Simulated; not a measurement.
# AlN: a line through a two-coordinate scan

Aim: follow the energy of AlN (F-43m, No. 216; 4 atoms in the cell) along one coordinate, equal normal strain along x, y and z, with the other held at amplitude of mode 6 (564 cm⁻¹) = −0.069 Å.

Computed with an electronic-structure code (DFT PBE, scalar-relativistic, plane waves, PAW, unless a step's input says otherwise).

6 further runs of the same task are left out: 6 set aside as unsound or not needed.

### 1 Starting point

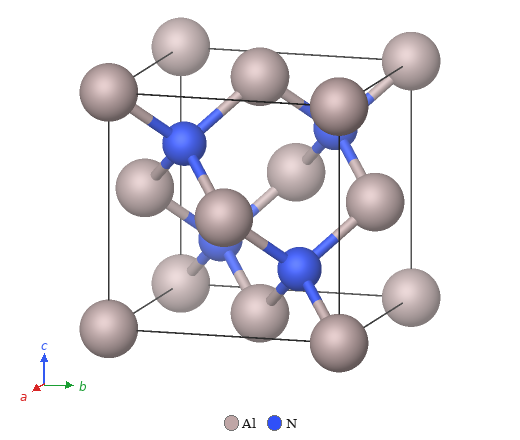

The starting structure, seen slightly off an axis (aluminium light grey, nitrogen blue). Atoms on the faces are drawn again on the opposite ones. The cell drawn here is the conventional one.

Structure file:

```
CELL_PARAMETERS angstrom
0.00000 2.20157 2.20157
2.20157 0.00000 2.20157
2.20157 2.20157 0.00000
ATOMIC_POSITIONS crystal
Al 0.00000 0.00000 0.00000
N 0.75000 0.75000 0.75000
```

It goes back to an entry of the Materials Project, which need not be the stable form.

It is the result of an earlier relaxation at this level (volume 10.67 Å³/atom; gap on the mesh: 3.31 eV).

### 2 Plan of the line

The energy is mapped over a normal mode and a strain (zone-centre modes of the cell shown, which folds in the wave vector (0, 0, 1/2) of the primitive cell).

First coordinate, amplitude of mode 6 (564 cm⁻¹), largest displacement in the unstrained cell: 11 values from −0.069 Å. Second coordinate, equal normal strain along x, y and z: 7 values from −2.50 %.

Nothing else is relaxed (the pattern is fixed in fractional coordinates). Energies count from the relaxed high-symmetry cell. Points are written as (first, second).

The modes come from a phonon run on the reference cell, made beforehand.

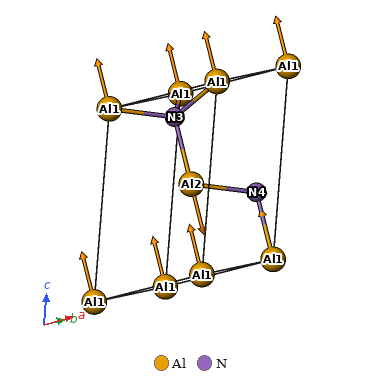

The reference structure; orange arrows give the pattern of the mode.

The patterns, per unit of each coordinate (Å):

| atom | x1 | y1 | z1 |
| --- | --- | --- | --- |
| Al1 | 0.577 | 0.577 | -0.577 |
| Al2 | -0.577 | -0.577 | 0.577 |
| N3 | -0.019 | -0.019 | 0.019 |
| N4 | 0.019 | 0.019 | -0.019 |

### 3 Grid point (−0.069 Å, −2.50 %)

File input.yaml:

```yaml
crystal:
  lattice:
    - [0.0, -2.1465290356, -2.1465290356]
    - [-2.1465290356, 0.0, -2.1465290356]
    - [2.1465290356, 2.1465290356, -4.2930580711]
  atoms:
    - { symbol: Al, position: [0.0045237263, 0.0045237263, -0.0135711789] }
    - { symbol: Al, position: [0.4954762737, 0.4954762737, 0.5135711789] }
    - { symbol: "N", position: [0.3748549066, 0.3748549066, 0.8754352803] }
    - { symbol: "N", position: [0.8751450934, 0.8751450934, 0.3745647197] }
basis:
  ecutwfc: 520.0
kpoints:
  mp_grid: { grid: [6, 6, 6] }
hamiltonian:
  xc: pbe
scf:
  occupations: { method: gaussian, width: 0.05 }
output:
  forces: true
  stress: true
  eigenvalues: true
```

Command:

```sh
> dft run input.yaml --threads 1 --pin off --max-ram 2048MiB --backend cpu --events-out ev --progress --plain --runs-dir out
```

The log of the run, cut to the lines that bear on the results:

```text
Warning: RAYON_NUM_THREADS=1 ignored (pool sized by the plan → 1); use --threads N
[...]
Pseudopotentials: kind: paw
Pseudopotential: Al, paw, valence charge 3, recommended cutoff 420 eV (normal), Al.paw
Pseudopotential: N, paw, valence charge 5, recommended cutoff 420 eV (normal), N.paw
Functional definition: PBE
[...]
Crystal: 4 atoms, lattice volume = 39.561 Å³
Basis set: ecut = 520 eV, 1075 PW (Γ), exchange–correlation on 48×48×80 points (8 copies of the dense FFT grid, shifted against one another)
Bands: 12, of which v1, the nominal top of the filled ones, is band 8 counted from 1 (7 counted from 0)
Symmetry: 6 space group operations
Space group: R3m (ITA 160), of the structure as read, at distance tolerance 3.4e-5 Å
k-points: 32 of 216 (time reversal used)
[...]
SCF iter   1: F=—  HF=-1848.108230 eV  |F-HF|=—  |Δ(HF+E_count)|=         —  Δρ=1.16e-3  dr2=1.75e-4  ethr=1.77e-3  ⟨swp⟩=5.8  Hψ=2551  notcnv=0
[...]
SCF iter   6: F=-1848.108430 eV  HF=-1848.108430 eV  |F-HF|=3.38e-10  |Δ(HF+E_count)|=   2.04e-8  Δρ=1.21e-6  dr2=3.17e-10  ethr=6.60e-11  ⟨swp⟩=2.0  Hψ=1335  notcnv=0
[...]
SCF converged after 6 iterations
Free energy (F): -1848.108430 eV
[...]
E sigma→0 (E₀):  -1848.108430 eV
Fermi energy:    9.374573 eV
[...]
--- Forces (eV/Å), atoms counted from 1 ---
  atom   1  Al     1.30695411     1.30695411    -1.30695411
  atom   2  Al    -1.54734430    -1.54734430     1.54734430
  atom   3  N      0.19201289     0.19201289    -0.19201289
  atom   4  N      0.04836860     0.04836860    -0.04836860
[...]
--- Stress (GPa, compression-positive) ---
       17.833362       0.254183      -0.254183
        0.254183      17.833362      -0.254183
       -0.254183      -0.254183      17.833362
  P = ⅓ Tr σ = 17.8334 GPa (178.334 kbar)
--- Band table (eV; the first three rows and the last of 32) ---
  k-point 0: bands = ["-7.8906", "-5.4322", "1.4376", "6.6156", "6.6156", "7.5387", "7.9259", "7.9259", "12.0607", "15.4582", "17.7235", "18.8808"]
[...]
```

Run time: 2.2 s. Hardware: 1 thread of Arm Neoverse V1, shared host; peak memory 0.3 GiB.

Energy on the map's scale: 321 meV.

### 4 Point (−0.069 Å, −1.67 %)

Edit input.yaml of step 3 so:

```diff
@@ -2,5 +2,5 @@
   lattice:
-    - [0.0, -2.1465290356, -2.1465290356]
-    - [-2.1465290356, 0.0, -2.1465290356]
-    - [2.1465290356, 2.1465290356, -4.2930580711]
+    - [0.0, -2.164802052, -2.164802052]
+    - [-2.164802052, 0.0, -2.164802052]
+    - [2.164802052, 2.164802052, -4.3296041039]
   atoms:
```

Command:

```sh
> dft run input.yaml --threads 1 --pin off --max-ram 2048MiB --backend cpu --events-out ev --progress --plain --runs-dir out
```

The log of the run, cut to the lines that bear on the results:

```text
[...]
SCF converged after 6 iterations
Free energy (F): -1848.201524 eV
[...]
E sigma→0 (E₀):  -1848.201524 eV
Fermi energy:    9.090910 eV
[...]
--- Forces (eV/Å), atoms counted from 1 ---
  atom   1  Al     1.25480222     1.25480222    -1.25480222
  atom   2  Al    -1.48305489    -1.48305489     1.48305489
  atom   3  N      0.15663134     0.15663134    -0.15663134
  atom   4  N      0.07161417     0.07161417    -0.07161417
[...]
--- Stress (GPa, compression-positive) ---
       11.564693       0.233502      -0.233502
        0.233502      11.564693      -0.233502
       -0.233502      -0.233502      11.564693
  P = ⅓ Tr σ = 11.5647 GPa (115.647 kbar)
--- Band table (eV; the first three rows and the last of 32) ---
  k-point 0: bands = ["-8.0179", "-5.6314", "1.2708", "6.3475", "6.3475", "7.2634", "7.6463", "7.6463", "11.5598", "14.9453", "17.2712", "18.4427"]
[...]
```

Wall time 2.3 s (1 thread of Arm Neoverse V1, shared host); peak memory 0.29 GiB.

On the map this point reads 228 meV.

### 5 The run at (−0.069 Å, −0.83 %)

Edit input.yaml of step 4 so:

```diff
@@ -2,5 +2,5 @@
   lattice:
-    - [0.0, -2.164802052, -2.164802052]
-    - [-2.164802052, 0.0, -2.164802052]
-    - [2.164802052, 2.164802052, -4.3296041039]
+    - [0.0, -2.1832952252, -2.1832952252]
+    - [-2.1832952252, 0.0, -2.1832952252]
+    - [2.1832952252, 2.1832952252, -4.3665904504]
   atoms:
```

Command:

```sh
> dft run input.yaml --threads 1 --pin off --max-ram 2048MiB --backend cpu --events-out ev --progress --plain --runs-dir out
```

The log of the run, cut to the lines that bear on the results:

```text
[...]
SCF converged after 6 iterations
Free energy (F): -1848.258110 eV
[...]
E sigma→0 (E₀):  -1848.258110 eV
Fermi energy:    8.811723 eV
[...]
--- Forces (eV/Å), atoms counted from 1 ---
  atom   1  Al     1.20414899     1.20414899    -1.20414899
  atom   2  Al    -1.42068968    -1.42068968     1.42068968
  atom   3  N      0.12307193     0.12307193    -0.12307193
  atom   4  N      0.09346376     0.09346376    -0.09346376
[...]
--- Stress (GPa, compression-positive) ---
        5.837070       0.214405      -0.214405
        0.214405       5.837070      -0.214405
       -0.214405      -0.214405       5.837070
  P = ⅓ Tr σ = 5.8371 GPa (58.371 kbar)
--- Band table (eV; the first three rows and the last of 32) ---
  k-point 0: bands = ["-8.1425", "-5.8265", "1.1075", "6.0845", "6.0845", "6.9931", "7.3717", "7.3717", "11.0667", "14.4391", "16.8249", "18.0102"]
[...]
```

It took 2.3 s on 1 thread of Arm Neoverse V1, shared host; peak memory 0.3 GiB.

That is 172 meV from the zero.

### 6 Point (−0.069 Å, 0.00 %)

Edit input.yaml of step 5 so:

```diff
@@ -2,5 +2,5 @@
   lattice:
-    - [0.0, -2.1832952252, -2.1832952252]
-    - [-2.1832952252, 0.0, -2.1832952252]
-    - [2.1832952252, 2.1832952252, -4.3665904504]
+    - [0.0, -2.2015682416, -2.2015682416]
+    - [-2.2015682416, 0.0, -2.2015682416]
+    - [2.2015682416, 2.2015682416, -4.4031364832]
   atoms:
```

Command:

```sh
> dft run input.yaml --threads 1 --pin off --max-ram 2048MiB --backend cpu --events-out ev --progress --plain --runs-dir out
```

The log of the run, cut to the lines that bear on the results:

```text
Warning: RAYON_NUM_THREADS=1 ignored (pool sized by the plan → 1); use --threads N
[...]
Pseudopotentials: kind: paw
Pseudopotential: Al, paw, valence charge 3, recommended cutoff 420 eV (normal), Al.paw
Pseudopotential: N, paw, valence charge 5, recommended cutoff 420 eV (normal), N.paw
Functional definition: PBE
[...]
Crystal: 4 atoms, lattice volume = 42.683 Å³
Basis set: ecut = 520 eV, 1141 PW (Γ), exchange–correlation on 48×48×90 points (8 copies of the dense FFT grid, shifted against one another)
Bands: 12, of which v1, the nominal top of the filled ones, is band 8 counted from 1 (7 counted from 0)
Symmetry: 6 space group operations
Space group: R3m (ITA 160), of the structure as read, at distance tolerance 3.5e-5 Å
k-points: 32 of 216 (time reversal used)
[...]
SCF iter   1: F=—  HF=-1848.279166 eV  |F-HF|=—  |Δ(HF+E_count)|=         —  Δρ=1.07e-3  dr2=2.28e-4  ethr=1.77e-3  ⟨swp⟩=6.0  Hψ=2589  notcnv=0
[...]
SCF iter   6: F=-1848.279399 eV  HF=-1848.279399 eV  |F-HF|=1.63e-10  |Δ(HF+E_count)|=   2.33e-8  Δρ=7.51e-7  dr2=1.26e-10  ethr=6.35e-11  ⟨swp⟩=1.7  Hψ=1209  notcnv=0
[...]
SCF converged after 6 iterations
Free energy (F): -1848.279399 eV
[...]
E sigma→0 (E₀):  -1848.279399 eV
Fermi energy:    8.543368 eV
[...]
--- Forces (eV/Å), atoms counted from 1 ---
  atom   1  Al     1.15610428     1.15610428    -1.15610428
  atom   2  Al    -1.36160637    -1.36160637     1.36160637
  atom   3  N      0.09201324     0.09201324    -0.09201324
  atom   4  N      0.11348780     0.11348780    -0.11348780
[...]
--- Stress (GPa, compression-positive) ---
        0.737232       0.196768      -0.196768
        0.196768       0.737232      -0.196768
       -0.196768      -0.196768       0.737232
  P = ⅓ Tr σ = 0.7372 GPa (7.372 kbar)
--- Band table (eV; the first three rows and the last of 32) ---
  k-point 0: bands = ["-8.2618", "-6.0131", "0.9512", "5.8327", "5.8327", "6.7338", "7.1082", "7.1082", "10.5927", "13.9512", "16.3947", "17.5931"]
[...]
```

Run time: 2.3 s. Hardware: 1 thread of Arm Neoverse V1, shared host; peak memory 0.3 GiB.

That is 150 meV from the zero.

### 7 The run at (−0.069 Å, 0.83 %)

Edit input.yaml of step 6 so:

```diff
@@ -2,5 +2,5 @@
   lattice:
-    - [0.0, -2.2015682416, -2.2015682416]
-    - [-2.2015682416, 0.0, -2.2015682416]
-    - [2.2015682416, 2.2015682416, -4.4031364832]
+    - [0.0, -2.219841258, -2.219841258]
+    - [-2.219841258, 0.0, -2.219841258]
+    - [2.219841258, 2.219841258, -4.439682516]
   atoms:
```

Command:

```sh
> dft run input.yaml --threads 1 --pin off --max-ram 2048MiB --backend cpu --events-out ev --progress --plain --runs-dir out
```

The log of the run, cut to the lines that bear on the results:

```text
Warning: RAYON_NUM_THREADS=1 ignored (pool sized by the plan → 1); use --threads N
[...]
Pseudopotentials: kind: paw
Pseudopotential: Al, paw, valence charge 3, recommended cutoff 420 eV (normal), Al.paw
Pseudopotential: N, paw, valence charge 5, recommended cutoff 420 eV (normal), N.paw
Functional definition: PBE
[...]
Crystal: 4 atoms, lattice volume = 43.755 Å³
Basis set: ecut = 520 eV, 1189 PW (Γ), exchange–correlation on 48×48×90 points (8 copies of the dense FFT grid, shifted against one another)
Bands: 12, of which v1, the nominal top of the filled ones, is band 8 counted from 1 (7 counted from 0)
Symmetry: 6 space group operations
Space group: R3m (ITA 160), of the structure as read, at distance tolerance 3.5e-5 Å
k-points: 32 of 216 (time reversal used)
[...]
SCF iter   1: F=—  HF=-1848.268417 eV  |F-HF|=—  |Δ(HF+E_count)|=         —  Δρ=1.05e-3  dr2=2.53e-4  ethr=1.77e-3  ⟨swp⟩=6.0  Hψ=2574  notcnv=0
[...]
SCF iter   6: F=-1848.268666 eV  HF=-1848.268666 eV  |F-HF|=2.11e-10  |Δ(HF+E_count)|=   2.49e-8  Δρ=8.04e-7  dr2=1.52e-10  ethr=6.46e-11  ⟨swp⟩=1.8  Hψ=1171  notcnv=0
[...]
SCF converged after 6 iterations
Free energy (F): -1848.268666 eV
[...]
E sigma→0 (E₀):  -1848.268666 eV
Fermi energy:    8.282211 eV
[...]
--- Forces (eV/Å), atoms counted from 1 ---
  atom   1  Al     1.10994630     1.10994630    -1.10994630
  atom   2  Al    -1.30492113    -1.30492113     1.30492113
  atom   3  N      0.06292878     0.06292878    -0.06292878
  atom   4  N      0.13204421     0.13204421    -0.13204421
[...]
--- Stress (GPa, compression-positive) ---
       -3.851177       0.180405      -0.180405
        0.180405      -3.851177      -0.180405
       -0.180405      -0.180405      -3.851177
  P = ⅓ Tr σ = -3.8512 GPa (-38.512 kbar)
--- Band table (eV; the first three rows and the last of 32) ---
  k-point 0: bands = ["-8.3775", "-6.1938", "0.7998", "5.5885", "5.5885", "6.4820", "6.8522", "6.8522", "10.1314", "13.4754", "15.9750", "17.1858"]
[...]
```

Wall time 2.3 s (1 thread of Arm Neoverse V1, shared host); peak memory 0.3 GiB.

On the map this point reads 161 meV.

### 8 Grid point (−0.069 Å, 1.67 %)

Edit input.yaml of step 7 so:

```diff
@@ -2,5 +2,5 @@
   lattice:
-    - [0.0, -2.219841258, -2.219841258]
-    - [-2.219841258, 0.0, -2.219841258]
-    - [2.219841258, 2.219841258, -4.439682516]
+    - [0.0, -2.2383344312, -2.2383344312]
+    - [-2.2383344312, 0.0, -2.2383344312]
+    - [2.2383344312, 2.2383344312, -4.4766688625]
   atoms:
```

Command:

```sh
> dft run input.yaml --threads 1 --pin off --max-ram 2048MiB --backend cpu --events-out ev --progress --plain --runs-dir out
```

The log of the run, cut to the lines that bear on the results:

```text
Warning: RAYON_NUM_THREADS=1 ignored (pool sized by the plan → 1); use --threads N
[...]
Pseudopotentials: kind: paw
Pseudopotential: Al, paw, valence charge 3, recommended cutoff 420 eV (normal), Al.paw
Pseudopotential: N, paw, valence charge 5, recommended cutoff 420 eV (normal), N.paw
Functional definition: PBE
[...]
Crystal: 4 atoms, lattice volume = 44.857 Å³
Basis set: ecut = 520 eV, 1219 PW (Γ), exchange–correlation on 48×48×90 points (8 copies of the dense FFT grid, shifted against one another)
Bands: 12, of which v1, the nominal top of the filled ones, is band 8 counted from 1 (7 counted from 0)
Symmetry: 6 space group operations
Space group: R3m (ITA 160), of the structure as read, at distance tolerance 3.6e-5 Å
k-points: 32 of 216 (time reversal used)
[...]
SCF iter   1: F=—  HF=-1848.227290 eV  |F-HF|=—  |Δ(HF+E_count)|=         —  Δρ=1.02e-3  dr2=2.79e-4  ethr=1.77e-3  ⟨swp⟩=6.0  Hψ=2557  notcnv=0
[...]
SCF iter   6: F=-1848.227518 eV  HF=-1848.227518 eV  |F-HF|=2.07e-10  |Δ(HF+E_count)|=   2.49e-8  Δρ=7.81e-7  dr2=1.56e-10  ethr=6.18e-11  ⟨swp⟩=1.8  Hψ=1182  notcnv=0
[...]
SCF converged after 6 iterations
Free energy (F): -1848.227518 eV
[...]
E sigma→0 (E₀):  -1848.227518 eV
Fermi energy:    8.024963 eV
[...]
--- Forces (eV/Å), atoms counted from 1 ---
  atom   1  Al     1.06506744     1.06506744    -1.06506744
  atom   2  Al    -1.24988238    -1.24988238     1.24988238
  atom   3  N      0.03539631     0.03539631    -0.03539631
  atom   4  N      0.14941631     0.14941631    -0.14941631
[...]
--- Stress (GPa, compression-positive) ---
       -8.018665       0.165282      -0.165282
        0.165282      -8.018665      -0.165282
       -0.165282      -0.165282      -8.018665
  P = ⅓ Tr σ = -8.0187 GPa (-80.187 kbar)
--- Band table (eV; the first three rows and the last of 32) ---
  k-point 0: bands = ["-8.4910", "-6.3711", "0.6512", "5.3489", "5.3489", "6.2345", "6.6005", "6.6005", "9.6770", "13.0056", "15.5606", "16.7833"]
[...]
```

Wall time 2.7 s (1 thread of Arm Neoverse V1, shared host); peak memory 0.3 GiB.

That is 202 meV from the zero.

### 9 Point (−0.069 Å, 2.50 %)

Edit input.yaml of step 8 so:

```diff
@@ -2,5 +2,5 @@
   lattice:
-    - [0.0, -2.2383344312, -2.2383344312]
-    - [-2.2383344312, 0.0, -2.2383344312]
-    - [2.2383344312, 2.2383344312, -4.4766688625]
+    - [0.0, -2.2566074476, -2.2566074476]
+    - [-2.2566074476, 0.0, -2.2566074476]
+    - [2.2566074476, 2.2566074476, -4.5132148953]
   atoms:
```

Command:

```sh
> dft run input.yaml --threads 1 --pin off --max-ram 2048MiB --backend cpu --events-out ev --progress --plain --runs-dir out
```

The log of the run, cut to the lines that bear on the results:

```text
[...]
SCF converged after 6 iterations
Free energy (F): -1848.159076 eV
[...]
E sigma→0 (E₀):  -1848.159076 eV
Fermi energy:    7.777497 eV
[...]
--- Forces (eV/Å), atoms counted from 1 ---
  atom   1  Al     1.02245052     1.02245052    -1.02245052
  atom   2  Al    -1.19768982    -1.19768982     1.19768982
  atom   3  N      0.00997014     0.00997014    -0.00997014
  atom   4  N      0.16526635     0.16526635    -0.16526635
[...]
--- Stress (GPa, compression-positive) ---
      -11.703731       0.151418      -0.151418
        0.151418     -11.703731      -0.151418
       -0.151418      -0.151418     -11.703731
  P = ⅓ Tr σ = -11.7037 GPa (-117.037 kbar)
--- Band table (eV; the first three rows and the last of 32) ---
  k-point 0: bands = ["-8.6000", "-6.5410", "0.5088", "5.1193", "5.1193", "5.9969", "6.3588", "6.3588", "9.2400", "12.5527", "15.1611", "16.3947"]
[...]
```

It took 2.7 s on 1 thread of Arm Neoverse V1, shared host; peak memory 0.3 GiB.

That is 271 meV from the zero.

### 10 What came out

| equal normal strain along x, y and z (%) | step | energy (meV) | slope (meV per %) | pressure (GPa) | band gap on the k-mesh (eV) | largest force on an atom (eV/Å) |
| --- | --- | --- | --- | --- | --- | --- |
| −2.50 | 3 | 321 | −135 | 17.8 | 2.898 | 2.68 |
| −1.67 | 4 | 228 | −89 | 11.6 | 2.889 | 2.57 |
| −0.83 | 5 | 172 | −46 | 5.8 | 2.880 | 2.46 |
| 0.00 | 6 | 150 | −6 | 0.7 | 2.871 | 2.36 |
| 0.83 | 7 | 161 | 31 | −3.9 | 2.860 | 2.26 |
| 1.67 | 8 | 202 | 66 | −8.0 | 2.849 | 2.17 |
| 2.50 | 9 | 271 | 98 | −11.7 | 2.838 | 2.07 |

Energies count from the relaxed high-symmetry cell. Slopes come from the forces (and the stress, where the cell changes), not from differences of energies.

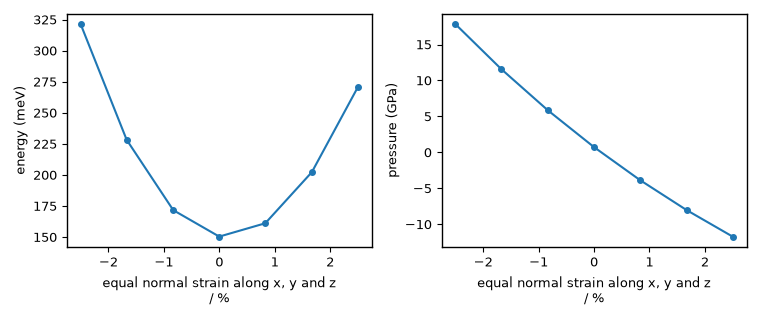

Energy and pressure along the line.

What this shows: The lowest point of the line is at 0.00 %, 150 meV from the zero. The highest point computed, at −2.50 %, lies 171 meV above the lowest. This is one cut through a surface in two coordinates; the map's lowest point lies off it. The cutoff or the k-mesh is coarse on purpose, so the map is rough. The settings are coarse, so take the values as rough.

These are semilocal Kohn-Sham gaps, which aren't the measured quantity. Such gaps usually fall short of the measured ones.
